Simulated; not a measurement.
BeS

Input file:

```
crystal:
  lattice:
    - [0.0, 2.4189899955, 2.4189899955]
    - [2.4753524624, 0.0, 2.4189899955]
    - [2.4753524624, 2.4189899955, 0.0]
  atoms:
    - { symbol: Be, position: [0.0152129608, -0.0152129608, -0.0152129608] }
    - { symbol: S, position: [0.7457235812, 0.7542764188, 0.7542764188] }
basis:
  ecutwfc: 520.0
kpoints:
  mp_grid: { grid: [8, 8, 8] }
hamiltonian:
  xc: pbesol
scf:
  occupations: { method: gaussian, width: 0.05 }
output:
  forces: true
  stress: true
  eigenvalues: true
  write_density: true
  write_potential: true
  elf: true
  volumetric_format: npy
```

Command:

```sh
dft run input.yaml --threads 1 --pin off --max-ram 2048MiB --backend cpu --events-out ev --progress --plain --runs-dir out
```

Below, planes, directions and counts refer to the conventional cell (a = 3.42 Å, b = 3.42 Å, c = 4.95 Å, α = 90.00°, β = 90.00°, γ = 90.00°).

Space group Imm2; changed on purpose from its base cell (mode 4 frozen in at -0.074 Å, normal strain along x +0.0233); not relaxed (largest force 0.8 eV/Å).

Theory: DFT PBEsol, scalar-relativistic, plane waves, PAW.

In a PAW calculation such maps are meaningful between the atoms, not at the nuclei.

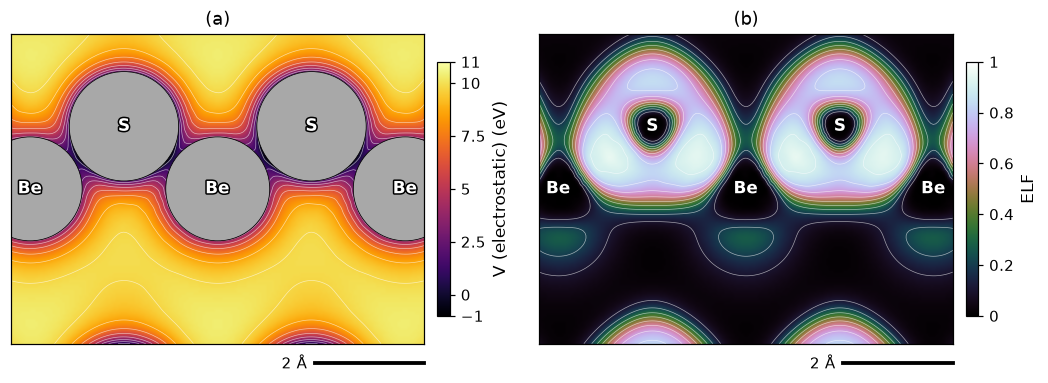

Figure 1. (a) electrostatic potential (local pseudopotential plus Hartree) felt by an electron; (b) ELF on the (010) plane of the conventional cell. Grey discs cover the atomic cores in the potential map.

> What do the fields say about this system?

- The plane passes through Be and S nuclei.
- Be–S (2.06 Å): the ELF peaks at about 0.95 between the atoms: a shared but strongly polarised pair.
- Outside the cores the potential energy rises away from the atoms and is highest about 2.1 Å from the nearest atoms; its zero is arbitrary.

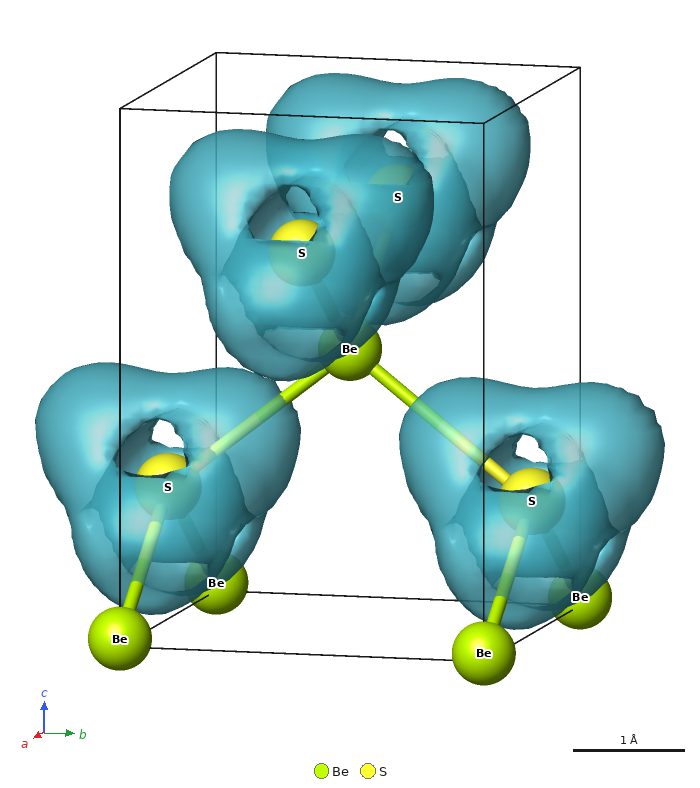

Figure 2. Isosurface of the electron localisation function at 0.8 (cyan), seen slightly off an axis. Core shells and regions of very low density are left out. Sticks mark near contacts.

> Where are the electrons localised?

The ELF exceeds this value in two regions wrapped around S (the valence shell of each), counted in one cell of 4 atoms. Regions shared between cells count once. Profiles from the grid: Be–S (2.17 Å): the ELF peaks at about 0.95 between the atoms; a shared but strongly polarised pair.

> Metal or insulator at this level of theory?

It is gapped, with a Kohn–Sham gap of 2.6 eV on the k-point mesh (the band edges may lie off the mesh, which would make the gap smaller).

Cost: the PBEsol single point behind this (2 atoms in its input) needed 3.7 s (wall time) on one thread of Arm Neoverse V2, with a peak memory of 0.31 GiB. The host was shared, so the time is rough. The program was a development build.
